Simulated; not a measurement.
# Al2O3 (R-3c): Be_Al, q = +1

One charge state (+1) of a substitutional impurity in Al2O3 (R-3c), run in a cell of 80 host atoms with 1 Al taken out and 1 Be put in.

Program: an electronic-structure code. Level of theory: plane-wave PAW DFT, PBEsol; relaxation and single points of a defect supercell at fixed charge in a uniform background. Results are calculated unless marked as measured.

### 1. Set-up

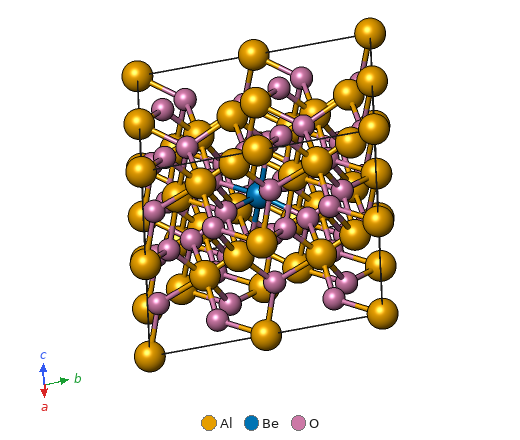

Start, viewed slightly off an axis; aluminium orange, beryllium blue, oxygen pink. Bonds to atoms that aren't drawn are left out. Some periodic images of atoms are drawn too.

The cell holds 80 atoms: 31 Al, 1 Be and 48 O. Cell: a = 10.278 Å, b = 10.278 Å, c = 10.278 Å, α = 55.3°, β = 55.3°, γ = 55.3°. It derives from Al2O3 (space group R-3c). Nearest the centre at fractional (0.426, 0.426, 0.426): Be2 at 0.00 Å, O49 at 1.86 Å, O20 at 1.86 Å, O26 at 1.86 Å, O47 at 1.97 Å, O25 at 1.97 Å, O18 at 1.97 Å, Al1 at 2.66 Å. The cell carries charge +1.

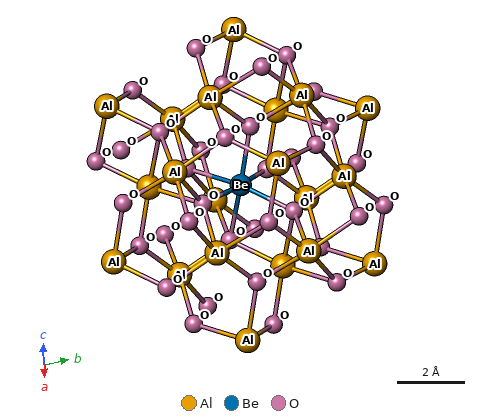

The atoms within 5 Å of the centre.

Known beforehand: the electronic dielectric constant, (3.29, 3.29, 3.26), and the static one, (9.66, 9.66, 11.75), from a response run on this crystal (DFPT, PBEsol) at that run's own cell.

The cell's shortest repeat is 9.5 Å.

The run is spin-polarised, with the moment locked to 2 μB.

### 2. Relaxing the atoms, PBEsol

Each atom starts 0.05 Å or so off its site in a random direction: a symmetric start keeps its symmetry, and would miss off-centre moves and Jahn–Teller distortions. Forces are taken at one point at (¼, ¼, ¼). The cell holds 1 electron fewer than the neutral one, with a uniform background that keeps it neutral on the whole. The moment is locked at 2 μB to get this spin state; other moments, where tried, are runs of their own.

qp1_M2.relax/input.yaml

```yaml
crystal:
  lattice:
    - [4.77330533, 2.75586912, 8.67524507]
    - [-4.77330533, 2.75586912, 8.67524507]
    - [0.0, -5.51173823, 8.67524507]
  atoms:
    - { symbol: Al, position: [0.3239766, 0.3239766, 0.3239766] }
    - { symbol: Be, position: [0.4260234, 0.4260234, 0.4260234] }
    - { symbol: Al, position: [0.0739766, 0.0739766, 0.0739766] }
    - { symbol: Al, position: [0.1760234, 0.1760234, 0.1760234] }
    - { symbol: O, position: [0.22208415, 0.02791585, 0.375] }
    - { symbol: O, position: [0.47208415, 0.125, 0.27791585] }
    - { symbol: O, position: [0.02791585, 0.375, 0.22208415] }
    - { symbol: O, position: [0.375, 0.22208415, 0.02791585] }
    - { symbol: O, position: [0.125, 0.27791585, 0.47208415] }
    - { symbol: O, position: [0.27791585, 0.47208415, 0.125] }
    - { symbol: Al, position: [0.3239766, 0.3239766, 0.8239766] }
    - { symbol: Al, position: [0.4260234, 0.4260234, 0.9260234] }
    - { symbol: Al, position: [0.0739766, 0.0739766, 0.5739766] }
    - { symbol: Al, position: [0.1760234, 0.1760234, 0.6760234] }
    - { symbol: O, position: [0.22208415, 0.02791585, 0.875] }
    - { symbol: O, position: [0.47208415, 0.125, 0.77791585] }
    - { symbol: O, position: [0.02791585, 0.375, 0.72208415] }
    - { symbol: O, position: [0.375, 0.22208415, 0.52791585] }
    - { symbol: O, position: [0.125, 0.27791585, 0.97208415] }
    - { symbol: O, position: [0.27791585, 0.47208415, 0.625] }
    - { symbol: Al, position: [0.3239766, 0.8239766, 0.3239766] }
    - { symbol: Al, position: [0.4260234, 0.9260234, 0.4260234] }
    - { symbol: Al, position: [0.0739766, 0.5739766, 0.0739766] }
    - { symbol: Al, position: [0.1760234, 0.6760234, 0.1760234] }
    - { symbol: O, position: [0.22208415, 0.52791585, 0.375] }
    - { symbol: O, position: [0.47208415, 0.625, 0.27791585] }
    - { symbol: O, position: [0.02791585, 0.875, 0.22208415] }
    - { symbol: O, position: [0.375, 0.72208415, 0.02791585] }
    - { symbol: O, position: [0.125, 0.77791585, 0.47208415] }
    - { symbol: O, position: [0.27791585, 0.97208415, 0.125] }
    - { symbol: Al, position: [0.3239766, 0.8239766, 0.8239766] }
    - { symbol: Al, position: [0.4260234, 0.9260234, 0.9260234] }
    - { symbol: Al, position: [0.0739766, 0.5739766, 0.5739766] }
    - { symbol: Al, position: [0.1760234, 0.6760234, 0.6760234] }
    - { symbol: O, position: [0.22208415, 0.52791585, 0.875] }
    - { symbol: O, position: [0.47208415, 0.625, 0.77791585] }
    - { symbol: O, position: [0.02791585, 0.875, 0.72208415] }
    - { symbol: O, position: [0.375, 0.72208415, 0.52791585] }
    - { symbol: O, position: [0.125, 0.77791585, 0.97208415] }
    - { symbol: O, position: [0.27791585, 0.97208415, 0.625] }
    - { symbol: Al, position: [0.8239766, 0.3239766, 0.3239766] }
    - { symbol: Al, position: [0.9260234, 0.4260234, 0.4260234] }
    - { symbol: Al, position: [0.5739766, 0.0739766, 0.0739766] }
    - { symbol: Al, position: [0.6760234, 0.1760234, 0.1760234] }
    - { symbol: O, position: [0.72208415, 0.02791585, 0.375] }
    - { symbol: O, position: [0.97208415, 0.125, 0.27791585] }
    - { symbol: O, position: [0.52791585, 0.375, 0.22208415] }
    - { symbol: O, position: [0.875, 0.22208415, 0.02791585] }
    - { symbol: O, position: [0.625, 0.27791585, 0.47208415] }
    - { symbol: O, position: [0.77791585, 0.47208415, 0.125] }
    - { symbol: Al, position: [0.8239766, 0.3239766, 0.8239766] }
    - { symbol: Al, position: [0.9260234, 0.4260234, 0.9260234] }
    - { symbol: Al, position: [0.5739766, 0.0739766, 0.5739766] }
    - { symbol: Al, position: [0.6760234, 0.1760234, 0.6760234] }
    - { symbol: O, position: [0.72208415, 0.02791585, 0.875] }
    - { symbol: O, position: [0.97208415, 0.125, 0.77791585] }
    - { symbol: O, position: [0.52791585, 0.375, 0.72208415] }
    - { symbol: O, position: [0.875, 0.22208415, 0.52791585] }
    - { symbol: O, position: [0.625, 0.27791585, 0.97208415] }
    - { symbol: O, position: [0.77791585, 0.47208415, 0.625] }
    - { symbol: Al, position: [0.8239766, 0.8239766, 0.3239766] }
    - { symbol: Al, position: [0.9260234, 0.9260234, 0.4260234] }
    - { symbol: Al, position: [0.5739766, 0.5739766, 0.0739766] }
    - { symbol: Al, position: [0.6760234, 0.6760234, 0.1760234] }
    - { symbol: O, position: [0.72208415, 0.52791585, 0.375] }
    - { symbol: O, position: [0.97208415, 0.625, 0.27791585] }
    - { symbol: O, position: [0.52791585, 0.875, 0.22208415] }
    - { symbol: O, position: [0.875, 0.72208415, 0.02791585] }
    - { symbol: O, position: [0.625, 0.77791585, 0.47208415] }
    - { symbol: O, position: [0.77791585, 0.97208415, 0.125] }
    - { symbol: Al, position: [0.8239766, 0.8239766, 0.8239766] }
    - { symbol: Al, position: [0.9260234, 0.9260234, 0.9260234] }
    - { symbol: Al, position: [0.5739766, 0.5739766, 0.5739766] }
    - { symbol: Al, position: [0.6760234, 0.6760234, 0.6760234] }
    - { symbol: O, position: [0.72208415, 0.52791585, 0.875] }
    - { symbol: O, position: [0.97208415, 0.625, 0.77791585] }
    - { symbol: O, position: [0.52791585, 0.875, 0.72208415] }
    - { symbol: O, position: [0.875, 0.72208415, 0.52791585] }
    - { symbol: O, position: [0.625, 0.77791585, 0.97208415] }
    - { symbol: O, position: [0.77791585, 0.97208415, 0.625] }
  host:
    repeats: [2, 2, 2]
    atoms:
      - { symbol: Al, position: [0.6479532, 0.6479532, 0.6479532] }
      - { symbol: Al, position: [0.8520468, 0.8520468, 0.8520468] }
      # ... 8 more atoms of the perfect host
total_charge: 1
basis:
  ecutwfc: 420
  xc_grid: 2
hamiltonian:
  xc: pbesol
  pseudopotentials: { kind: paw, paw: { folder: soft_1 }, xc_functional: pbe }
kpoints:
  mp_grid: { grid: [1, 1, 1], shift: [0.25, 0.25, 0.25] }
magnetization:
  spin_polarized: true
  initial_magnetization: 2
  spin_locking: { lock_magnetization: hard }
scf:
  occupations: { method: fixed }
  max_iter: 100
output:
  forces: true
  charged_corrections:
    epsilon: [3.29, 3.29, 3.26]
    static_epsilon: [9.66, 9.66, 11.75]
    defect_position: [0.426023, 0.426023, 0.426023]
relax:
  f_tol: 0.02
  max_steps: 80
  random_displacement: { amplitude: 0.05, seed: 6601 }
checkpoint:
  write: "../qp1_M2.relax.run"
  compress: false
  write_wavefunctions: true
  write_every: 100000
```

The run is started by

```bash
> dft run input.yaml --threads 4 --pin off --max-ram 7536MiB --backend cpu --events-out ev --progress --plain --runs-dir out
```

Numbers of over 12 decimals in the logs are rounded to 6 here.

What it wrote:

```text
[... repeated set-up lines and file paths are left out, and long positions are rounded to six places ...]
Engine: dft, aarch64-unknown-linux-gnu
Pseudopotentials: kind: paw
Pseudopotential: Al, paw, valence charge 3, recommended cutoff 420 eV (normal), soft_1/Al.paw
Pseudopotential: Be, paw, valence charge 2, recommended cutoff 420 eV (normal), soft_1/Be.paw
Pseudopotential: O, paw, valence charge 6, recommended cutoff 420 eV (normal), soft_1/O.paw
Functional definition: PBEsol
  exchange = pbesol_x
  correlation = pbesol_c
Crystal: 80 atoms, lattice volume = 684.717 Å³
Basis set: ecut = 420 eV, 13355 PW (Γ), exchange–correlation on 144×144×144 points (8 copies of the dense FFT grid, shifted against one another)
Bands: 272, of which v1, the nominal top of the filled ones, is band 191 counted from 1 (190 counted from 0)
Symmetry: 1 space group operations
k-points: 1
Non-local potential: Al, projectors of the file, l = 0: 2, l = 1: 2, l = 2: 1
Non-local potential: Be, projectors of the file, l = 0: 2, l = 1: 2, l = 2: 1
Non-local potential: O, projectors of the file, l = 0: 2, l = 1: 2, l = 2: 1
PAW form: soft (Blöchl's): semilocal exchange-correlation on the pseudo side does not see the compensation charge
PAW frozen core: Al, regenerated for the run's functional, and the local potential with it (the file was generated under x = pbe(κ = 0.804, μ = 0.219515), c = pbe(β = 0.066725))
PAW frozen core: Be, regenerated for the run's functional, and the local potential with it (the file was generated under x = pbe(κ = 0.804, μ = 0.219515), c = pbe(β = 0.066725))
PAW frozen core: O, regenerated for the run's functional, and the local potential with it (the file was generated under x = pbe(κ = 0.804, μ = 0.219515), c = pbe(β = 0.066725))
PAW one-centre angular grid: Al, 110 points (default); XC on 64 Gauss nodes
PAW one-centre angular grid: Be, 110 points (default); XC on 64 Gauss nodes
PAW one-centre angular grid: O, 110 points (default); XC on 64 Gauss nodes
Initial density: superposition of atomic densities (chi_scale 0.1, normalization cell, long waves kept (reshape's long-wave potential 0.08 eV rms))
Starting moments: Σ|m| = 2 μB on 80 of 80 sites
Initial wavefunctions: pseudopotential atomic-orbital guess
Functional: x = pbesol(κ = 0.804, μ = 0.123457), c = pbesol(β = 0.046)
SCF iter   1: F=—  HF=-43424.885894 eV  |F-HF|=—  |Δ(HF+E_count)|=         —  Δρ=6.23e-2 (↑6.15e-2 ↓6.23e-2)  dr2=9.71e1  dr2_m=7.34e-1  M=2.000 μB ∫|m|=2.016 μB  β_m=0.30  ethr=3.10e-3  ⟨swp⟩=5.0  Hψ=1638  notcnv=0  defer=156
preconditioner: auto → Resta (q_TF=auto, 2.475 Å⁻¹)  ε∞=3.3  [insulator: Δε(μ)=0.059 eV  Ē_g=18.152 eV  n_scr=174 (ndim 8)  ℏωp=27.7 eV  f_vac=0.000  ε∞_Penn≈3.3]
spin=Collinear: Resta preconditioning applied to the charge; magnetization (m = ρ↑ − ρ↓) channel mixes plain (no charge-response kernel on spin).
SCF iter   2: F=—  HF=-43404.403883 eV  |F-HF|=—  |Δ(HF+E_count)|=    2.05e1  Δρ=2.99e-2 (↑2.99e-2 ↓2.97e-2)  dr2=2.44e1  dr2_m=1.13e-1  M=2.000 μB ∫|m|=2.033 μB  β_m=0.41  ethr=3.10e-3  ⟨swp⟩=2.0  Hψ=926  notcnv=0  defer=158
SCF iter   3: F=—  HF=-43399.533152 eV  |F-HF|=—  |Δ(HF+E_count)|=    4.87e0  Δρ=3.31e-2 (↑1.47e-2 ↓3.31e-2)  dr2=1.55e1  dr2_m=1.04e0  M=2.000 μB ∫|m|=2.146 μB  β_m=0.37  ethr=3.10e-3  ⟨swp⟩=3.0  Hψ=779  notcnv=0  defer=158
SCF iter   4: F=—  HF=-43398.102325 eV  |F-HF|=—  |Δ(HF+E_count)|=    1.43e0  Δρ=1.64e-2 (↑1.08e-2 ↓1.64e-2)  dr2=3.11e0  dr2_m=1.92e-1  M=2.000 μB ∫|m|=2.093 μB  β_m=0.45  ethr=3.10e-3  ⟨swp⟩=2.0  Hψ=627  notcnv=0  defer=157
SCF iter   5: F=—  HF=-43397.962389 eV  |F-HF|=—  |Δ(HF+E_count)|=   1.40e-1  Δρ=1.21e-2 (↑6.42e-3 ↓1.21e-2)  dr2=2.20e0  dr2_m=1.06e-1  M=2.000 μB ∫|m|=2.129 μB  β_m=0.41  ethr=8.14e-4  ⟨swp⟩=2.0  Hψ=638  notcnv=0  defer=158
SCF iter   6: F=—  HF=-43397.752597 eV  |F-HF|=—  |Δ(HF+E_count)|=   2.10e-1  Δρ=5.78e-3 (↑2.08e-3 ↓5.78e-3)  dr2=4.09e-1  dr2_m=3.11e-2  M=2.000 μB ∫|m|=2.140 μB  β_m=0.35  ethr=5.76e-4  ⟨swp⟩=2.0  Hψ=420  notcnv=0  defer=158
SCF iter   7: F=—  HF=-43397.715505 eV  |F-HF|=—  |Δ(HF+E_count)|=   3.71e-2  Δρ=3.47e-3 (↑1.02e-3 ↓3.47e-3)  dr2=1.19e-1  dr2_m=1.51e-2  M=2.000 μB ∫|m|=2.143 μB  β_m=0.49  ethr=1.07e-4  ⟨swp⟩=2.0  Hψ=485  notcnv=0  defer=158
SCF iter   8: F=—  HF=-43397.713536 eV  |F-HF|=—  |Δ(HF+E_count)|=   1.97e-3  Δρ=2.36e-3 (↑7.07e-4 ↓2.36e-3)  dr2=6.74e-2  dr2_m=6.79e-3  M=2.000 μB ∫|m|=2.149 μB  β_m=0.43  ethr=3.11e-5  ⟨swp⟩=2.0  Hψ=687  notcnv=0  defer=158
SCF iter   9: F=—  HF=-43397.710550 eV  |F-HF|=—  |Δ(HF+E_count)|=   2.99e-3  Δρ=7.31e-4 (↑3.76e-4 ↓7.31e-4)  dr2=4.07e-3  dr2_m=8.65e-4  M=2.000 μB ∫|m|=2.152 μB  β_m=0.54  ethr=1.76e-5  ⟨swp⟩=2.0  Hψ=406  notcnv=0  defer=158
SCF iter  10: F=—  HF=-43397.712364 eV  |F-HF|=—  |Δ(HF+E_count)|=   1.81e-3  Δρ=5.59e-4 (↑2.05e-4 ↓5.59e-4)  dr2=3.54e-3  dr2_m=3.89e-4  M=2.000 μB ∫|m|=2.157 μB  β_m=0.47  ethr=1.06e-6  ⟨swp⟩=2.0  Hψ=774  notcnv=0  defer=158
SCF iter  11: F=—  HF=-43397.712239 eV  |F-HF|=—  |Δ(HF+E_count)|=   1.26e-4  Δρ=2.57e-4 (↑6.58e-5 ↓2.57e-4)  dr2=6.72e-4  dr2_m=1.06e-4  M=2.000 μB ∫|m|=2.158 μB  β_m=0.52  ethr=9.26e-7  ⟨swp⟩=2.5  Hψ=565  notcnv=0  defer=158
[...]
relax step   2: F+E_penalty+E_count = -43398.71613975 eV  Δ(F+E_penalty+E_count) = -1.004e0 eV  max|allowed force component| = 1.255e0 eV/Å  Δτ_max = 0.0388 Å  (9 SCF iters, dr2 threshold 1.00e-4 eV, accepted)
relax step   3: F+E_penalty+E_count = -43399.55611182 eV  Δ(F+E_penalty+E_count) = -8.400e-1 eV  max|allowed force component| = 8.925e-1 eV/Å  Δτ_max = 0.2000 Å  (11 SCF iters, dr2 threshold 9.84e-5 eV, accepted)
relax step   4: F+E_penalty+E_count = -43399.75400451 eV  Δ(F+E_penalty+E_count) = -1.979e-1 eV  max|allowed force component| = 6.612e-1 eV/Å  Δτ_max = 0.1814 Å  (10 SCF iters, dr2 threshold 1.00e-4 eV, accepted)
relax step   5: F+E_penalty+E_count = -43399.96343412 eV  Δ(F+E_penalty+E_count) = -2.094e-1 eV  max|allowed force component| = 4.036e-1 eV/Å  Δτ_max = 0.2000 Å  (9 SCF iters, dr2 threshold 1.00e-4 eV, accepted)
relax step   6: F+E_penalty+E_count = -43400.04594721 eV  Δ(F+E_penalty+E_count) = -8.251e-2 eV  max|allowed force component| = 1.782e-1 eV/Å  Δτ_max = 0.2000 Å  (9 SCF iters, dr2 threshold 6.07e-5 eV, accepted)
relax step   7: F+E_penalty+E_count = -43400.05796305 eV  Δ(F+E_penalty+E_count) = -1.202e-2 eV  max|allowed force component| = 5.902e-2 eV/Å  Δτ_max = 0.0170 Å  (9 SCF iters, dr2 threshold 6.19e-6 eV, accepted)
[...]
relax step   8: F+E_penalty+E_count = -43400.05936843 eV  Δ(F+E_penalty+E_count) = -1.405e-3 eV  max|allowed force component| = 1.712e-2 eV/Å  Δτ_max = 0.0040 Å  (10 SCF iters, accepted)
NSCF: frozen V_eff on 1 k-points
the band table was solved once a step of the walk had ended and its energy, with any forces and stress, was formed, with the checks that follow a solve (2759 applications of the Hamiltonian). They found nothing against the state; [...]
SCF converged after 10 iterations
Stability checked in part: among states of this total moment the steps that led to this state did not find it unstable. No probe was made; neither looks for a lower state of another moment (fixed_total_moment; see scf.lower_state_search)
Magnetization: 2.0000 μB (192.0000 up, 190.0000 down)
Absolute magnetization: 2.1575 μB (∫|ρ↑−ρ↓|, with the PAW one-centre terms)
Spin contamination: 0.0037 ħ² per cell (⟨S²⟩ above its minimum at these occupations)
Per-site moments (μB) at R_I (Å): [(-0.00282545, 0.780045), (-0.00062727, 0.658283), (-0.000222666, 0.768955), [... 77 left out ...]
Free energy (F): -43400.059368 eV
Harris-Foulkes:  -43400.059368 eV  (|F-HF|=5.83e-9)
Internal energy: -43400.059368 eV  (E = F + TS)
E sigma→0 (E₀):  -43400.059368 eV
Fermi energy:    7.377560 (↑ 7.280446, ↓ 7.377560) eV
--- Per-component energies (eV) ---
  E_band       = 389.129754
  E_kinetic    = 9056.991970
  E_local      = -15726.982079  (includes V_loc(G=0)·N_el)
  E_nonlocal   = 2819.941207
  E_hartree    = 5920.575346
  E_xc         = -4646.042193
  E_vxc        = -5383.755957  (∫ρ·V_xc dr)
  E_paw        = -21774.404446  (= ΣΔE_a)
  E_vpaw       = -2218.254638  (= ΣTr[D̂ρ^β])
  E_aug_tail   = 0.037953  (compensation charges beyond the density's cutoff)
  E_ewald      = -19052.473789
  E_core_change = 2.296662  (= ΣΔE_core)
  E_smearing   = -0.000000  (= −TS)
  E_closure    = 0.000000  (closes the sum)
  E_deformation_potential = 18.395921  (in the stress; not in F)
  Σ components = -43400.059368   (vs F -43400.059368, Δ=0.00e0)
--- Forces (eV/Å), atoms counted from 1 ---
  atom   1  Al     0.00545493    -0.00447465    -0.00154417
  atom   2  Be    -0.00138801    -0.00493319    -0.00966676
  [... 15 atoms left out ...]
  atom  18  O     -0.00745873     0.00682343    -0.00545260
  [... 1 atom left out ...]
  atom  20  O     -0.00453747     0.00079970     0.00121263
  [... 4 atoms left out ...]
  atom  25  O      0.00550686     0.00615494    -0.00877828
  atom  26  O      0.00010213     0.00208550     0.00130796
  [... 20 atoms left out ...]
  atom  47  O     -0.00207423    -0.00975914    -0.00578559
  [... 1 atom left out ...]
  atom  49  O      0.00379371    -0.00124805     0.00317733
  [... 3 atoms left out ...]
  atom  53  Al     0.00371364     0.00068140    -0.00168655
  [... 9 atoms left out ...]
  atom  63  Al    -0.00361166     0.00870655     0.00143359
  [... 17 atoms left out ...]
  max |Σ_I F_I| component: 3.35e-6 eV/Å
--- Charged-cell corrections in eV (Makov–Payne, q = +1.000 e, ε = [9.660, 9.660, 11.750]) ---
  F (periodic)     = -43400.059368  (uncorrected; the corrections below are reported, never added to it)
  E_corr1          = +0.228800  (monopole, q²α_M/2ε̄L, of the cell on which ε is isotropic)
  F Makov-Payne    = -43399.830569  (F + E_corr1; no measured alignment; for a localised charge, not one spread in a band: unchecked)
  no potential alignment in this run, which stands beside a crystal: run the host's input off dft write-host-input, and read the two finished runs by dft place-levels (neither reads a slab, a wire or a sheet, whose cell leaves a vacuum)
--- Band table (eV) ---
  k-point 0 ↑: bands = ["-11.6935", "-11.1741", "-10.7799", "-10.7286", [... 264 left out ...] "20.4713", "20.4978", "20.5159", "20.5634"]
  k-point 0 ↓: bands = ["-11.6481", "-11.1272", "-10.6987", "-10.6829", [... 264 left out ...] "20.4845", "20.5102", "20.5295", "20.5865"]
--- Relaxed structure (8 steps of the walk, 8 accepted, 0 SCFs on fresh bases) ---
  F+E_penalty+E_count = -43400.05936843 eV   max|allowed force component| = 1.712e-2 eV/Å
  atoms:
    - { symbol: Al, position: [0.324749, 0.324467, 0.324353] }
    - { symbol: Be, position: [0.454926, 0.454572, 0.454480] }
    [... 15 atoms left out ...]
    - { symbol: O, position: [0.373364, 0.206875, 0.527015] }
    [... 1 atom left out ...]
    - { symbol: O, position: [0.286477, 0.471363, 0.618901] }
    [... 4 atoms left out ...]
    - { symbol: O, position: [0.207516, 0.526900, 0.372999] }
    - { symbol: O, position: [0.471768, 0.618945, 0.286048] }
    [... 20 atoms left out ...]
    - { symbol: O, position: [0.527366, 0.372977, 0.206960] }
    [... 1 atom left out ...]
    - { symbol: O, position: [0.619259, 0.286085, 0.471352] }
    [... 3 atoms left out ...]
    - { symbol: Al, position: [0.571127, 0.081761, 0.571258] }
    [... 9 atoms left out ...]
    - { symbol: Al, position: [0.571569, 0.570698, 0.081827] }
    [... 17 atoms left out ...]
```

It took 3.1 min on 4 threads of Arm Neoverse V1, shared host; peak memory 2.3 GiB.

(Continued in part 2 of 2.)

[Logs are printed without paths, hosts, clocks, repeated set-up lines and the standing remarks that a program may print on its own settings, such as how far it seeks lower states.]

[Hosts, paths, dates, database ids (printed as entryN), source tags and the programs' standing remarks are cut or masked in the printed files.]

[A defect's name tells the site on which it was built; relaxed atoms can leave that site.]

[For some hosts the program warned that the k-mesh of the response run may be too coarse for force constants and the static dielectric constant; such warnings are not shown here.]
